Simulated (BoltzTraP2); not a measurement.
# RbH: the thermopower peaks and the band gap

RbH (space group Fm3̄m, No. 225), a = 5.786 Å. Bands from the unnamed code with LDA, interpolated and summed by BoltzTraP2 with a constant relaxation time.

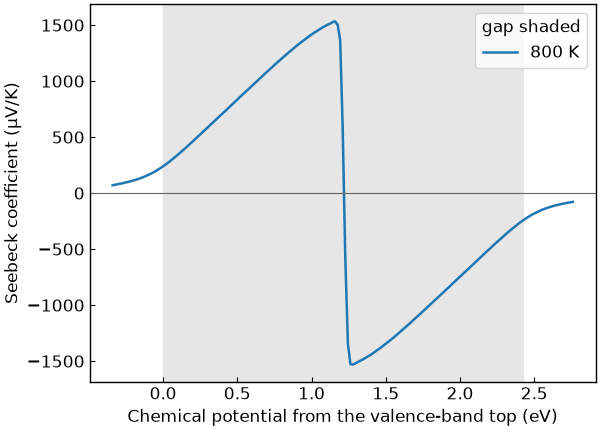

At 800 K S reaches 1534 µV/K on the hole side of the gap and −1531 µV/K on the electron side. It passes through zero at 1.22 eV, where the parts of holes and electrons cancel, close to the middle of the gap. The rule of Goldsmid and Sharp, E_g ≈ 2e|S|T at the largest |S|, gives 2.45 eV; the gap of these bands is 2.43 eV. LDA tends to make gaps too small, and the peaks with them.

Unless a measurement is named, the values are calculated.

Wall times in the study that this comes from, which may hold more runs than are used here (LDA, RbH, 2 atoms), all on 2 threads of Arm Neoverse V2, shared host:

| program | run | k-mesh | cutoff | dense mesh | wall time |
| --- | --- | --- | --- | --- | --- |
| unnamed code | cell relaxation | 8×8×8 | 420 eV | – | 1.8 s |
| unnamed code | SCF, dense-mesh levels and bands, from a saved state | 8×8×8 | 420 eV | 20×20×20 | 2.9 s |
| BoltzTraP2 | BoltzTraP2 interpolation and integration | – | – | 20×20×20 | 6.3 s |
